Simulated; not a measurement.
# Bands by layer and vacuum level of monolayer HfNCl, part 4 of 4

Aim: the bands that angle-resolved photoemission would see on monolayer HfNCl, and the vacuum level. Spin–orbit coupling is left out of the bands unless a step names it.

DFT, PBEsol, plane-wave PAW, default files, scalar-relativistic.

So far, gap on the k-mesh (eV): step 2 (relaxing the atoms) 2.34; step 4 (field of 0.05 V/Å) 2.34; step 5 (field of 0.1 V/Å) 2.34; step 6 (field of 0.2 V/Å) 2.34; step 7 (field of 0.3 V/Å) 2.33.

### 8. Field of 0.4 V/Å

A field of 0.4 V/Å is put across the sheet, as a gate would, with the atoms held; the dipole correction keeps the images out.

input.yaml reads:

```yaml
crystal:
  lattice:
    - [3.5645868965, -3.0e-10, 0.0]
    - [-1.782293448, 3.0870228065, 0.0]
    - [0.0, 0.0, 21.2052067751]
  atoms:
    - { symbol: Cl, position: [0.3333333333, 0.6666666667, 0.6446579542] }
    - { symbol: Hf, position: [0.6666666667, 0.3333333333, 0.5607575881] }
    - { symbol: "N", position: [0.0, 0.0, 0.5401408219] }
    - { symbol: "N", position: [0.6666666667, 0.3333333333, 0.4598591781] }
    - { symbol: Hf, position: [0.0, 0.0, 0.4392424119] }
    - { symbol: Cl, position: [0.3333333333, 0.6666666667, 0.3553420458] }
kpoints:
  mp_grid: { grid: [12, 12, 1] }
  band_path:
    path:
      - [0.3333333333333, 0.3333333333333, 0.0]
      - [0.0, 0.0, 0.0]
      - [0.5, 0.0, 0.0]
      - [0.3333333333333, 0.3333333333333, 0.0]
    npoints: 16
scf:
  occupations: { method: fermi_dirac, width: 0.02 }
  n_extra_bands: 8
hamiltonian:
  xc: pbesol
  pseudopotentials: { kind: paw }
output:
  forces: true
  write_potential: true
  volumetric_format: []
  fatbands: true
efield:
  axis: 3
  dipole_correction: true
  amplitude: 0.4
```

Run with:

```sh
$ dft run input.yaml --threads 4 --pin off --max-ram 11264MiB --backend cpu --events-out ev --progress --plain --runs-dir out
```

Numbers of over 12 decimals in the logs are rounded to 6 here.

What it wrote:

```text
[...]
Crystal: 6 atoms, lattice volume = 233.341 Å³
Basis set: ecut = 420 eV, 4493 PW (Γ), exchange–correlation on 48×48×288 points (8 copies of the dense FFT grid, shifted against one another)
Bands: 46, of which v1, the nominal top of the filled ones, is band 38 counted from 1 (37 counted from 0)
Symmetry: 6 space group operations
k-points: 19 of 144 (time reversal used)
[...]
SCF iter   1: F=—  HF=-34093.010684 eV  |F-HF|=—  |Δ(HF+E_count)|=         —  Δρ=8.89e-2  dr2=2.63e1  ethr=3.10e-3  p=0.208 e·Å  D=1.62e-1 V/Å  ΔV_dip=-3.43 eV  dr2_dipole=1.11e-2  V_vac-E_F(+/−)=9.75/5.81 eV  ⟨swp⟩=7.1  Hψ=3585  notcnv=0
[...]
SCF iter  12: F=-34086.143579 eV  HF=-34086.143579 eV  |F-HF|=1.62e-9  |Δ(HF+E_count)|=   2.62e-8  Δρ=1.38e-6  dr2=2.99e-9  ethr=1.32e-10  p=0.170 e·Å  D=1.32e-1 V/Å  ΔV_dip=-2.79 eV  dr2_dipole=3.89e-12  V_vac-E_F(+/−)=7.64/3.08 eV  ⟨swp⟩=10.5  Hψ=6848  notcnv=0
SCF 1 converged in 12 iterations: F = -34086.143579 eV  dr2 = 2.99e-9
[...]
WARN: The input density's exchange-correlation potential varies sharply where the density is thin. Do not read a vacuum level from v_tot or v_xc, or from such a field of the output density. On a cell that repeats whose density bears no net charge and no dipole along the vacuum's axis use v_es (v_loc + v_h of the components); under efield.dipole_correction with no amplitude use v_es + v_field, which holds any external [...]
SCF converged after 12 iterations
Free energy (F): -34086.143579 eV
[...]
Internal energy: -34086.143579 eV  (E = F + TS)
E sigma→0 (E₀):  -34086.143579 eV
Fermi energy:    2.011830 eV
Dipole field:    D = 0.131644 V/Å  (p = 0.169758 e·Å, saw-weighted, corrected)
Work function:   not extracted (applied field tilts the vacuum); planar V_es + V_field profile in the machine report
[...]
--- Forces (eV/Å), atoms counted from 1 ---
  atom   1  Cl     0.00000000     0.00000000    -0.02064013
  atom   2  Hf     0.00000000     0.00000000     0.28801113
  atom   3  N      0.00000000     0.00000000    -0.14198739
  atom   4  N      0.00000000     0.00000000    -0.16951521
  atom   5  Hf    -0.00000000    -0.00000000     0.20469346
  atom   6  Cl    -0.00000000    -0.00000000    -0.16056040
  max |Σ_I F_I| component: 1.47e-6 eV/Å
--- Band table (eV; the first three rows and the last of 19) ---
  k-point 0: bands = [... 34 lower, -0.5950, -0.2879, -0.2879, 0.8340, 4.2897, 4.2897, 4.7036, 5.4952, ... 4 higher]
  k-point 1: bands = [... 34 lower, -0.6772, -0.5124, -0.3212, 0.8326, 4.3505, 4.3615, 4.7631, 5.5614, ... 4 higher]
  k-point 2: bands = [... 34 lower, -0.8750, -0.7691, -0.3994, 0.7093, 4.4815, 4.5005, 5.0472, 5.7321, ... 4 higher]
  k-point 18: bands = [... 34 lower, -1.3084, -0.5006, -0.4082, 0.7402, 3.1652, 4.4385, 6.2156, 6.3347, ... 4 higher]
```

The job ended after 18 s (4 threads of Arm Neoverse V2, shared host; peak memory 0.68 GiB; 70 s of CPU time).

Numbers from this step:

| Item | Value |
| --- | --- |
| free energy | -34086.1436 eV |
| Fermi energy | 2.012 eV |
| gap on the k-mesh | 2.331 eV |
| gap on the path | 2.326 eV |
| least direct gap on the path | 2.425 eV |
| valence top on path | 0.0049 eV |
| dipole of the cell along the normal | 0.17 e*A |

The electronic bands at the labelled points (eV, zero at the valence-band maximum; v1 is the highest filled band, c1 the lowest empty one):

```
point     v4     v3     v2     v1    c1    c2    c3
    K  -2.14  -1.33  -1.24  -0.09  2.33  3.60  5.38
    Γ  -1.43  -1.12  -1.12   0.00  3.46  3.46  3.87
    M  -2.10  -1.28  -0.62  -0.51  3.53  4.31  4.65
    K  -2.14  -1.33  -1.24  -0.09  2.33  3.60  5.38
```

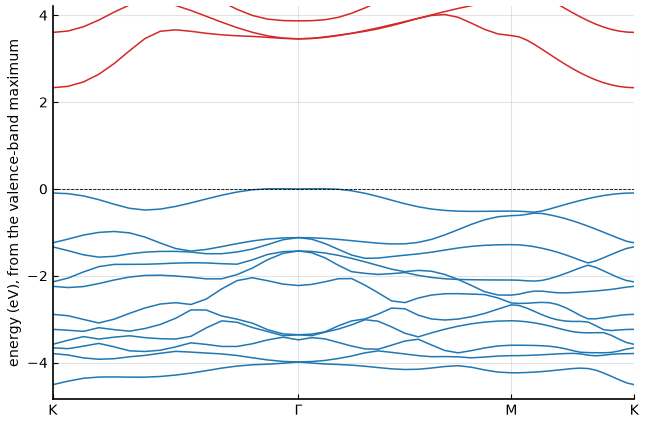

Electronic bands along the path; lines of filled and empty bands in two colours.

Side by side:

```
              quantity  this run  base run  difference
gap on the k-mesh (eV)    2.3312    2.3363    -0.00506
```

For the gap on the k-mesh, step 4 gave 2.34 eV; this run, with field along the normal (V/Å) 0.4, gives 2.33 eV.

### 9. What came out

| Quantity | Value |
| --- | --- |
| ionisation potential | 6.68 eV |
| electron affinity (Kohn–Sham) | 4.34 eV |
| Hf 5d centre of the filled part above −10 eV, from the plotted curve, layer 3 | -3.04 eV |

**Reading.** The valence top of monolayer HfNCl lies 6.68 eV below the vacuum and the lowest empty level 4.34 eV. The gap on the path is indirect, from a point between K and Γ to K. At 21.2 eV the valence spectrum has its highest listed peaks within 9.15 eV at 1.8 eV (Cl 3p) and 3.7 eV (Cl 3p). At 1486.7 eV the valence spectrum has its highest listed peak within 13 eV at 10.7 eV (Hf 4f). The shell named is the one with most of the intensity, cross sections included, not always the one with most states there. In the main run, from 1486.7 eV towards hard X-rays the Cl 3s share grows by 21 points, as its cross section falls more slowly with photon energy than those of the shells it gains on. With a field of 0.4 V/Å along the normal, the gap stays within 0.02 eV. The structure comes from a computed Materials Project entry, not from a measurement. The in-plane lattice is the parent's, not this functional's own, and band edges are sensitive to such strain. Semilocal functionals put filled localised shells such as Hf 4f too near the top of the filled states. Spin–orbit coupling is left out, which matters for the heavy atoms here. The affinity uses the Kohn–Sham gap, which is too small, so the true affinity is lower and the true ionisation potential usually higher.

[Logs are printed without paths, hosts, clocks, repeated set-up lines and the standing remarks that a program may print on its own settings, such as how far it seeks lower states.]

[Hosts, paths, dates, database ids (printed as entryN), source tags and the programs' standing remarks are cut or masked in the printed files.]

[Maps of the electrostatic potential energy from the program leave out the sawtooth potential of an applied field or a dipole correction, so their vacuum need not be flat; work functions include it.]
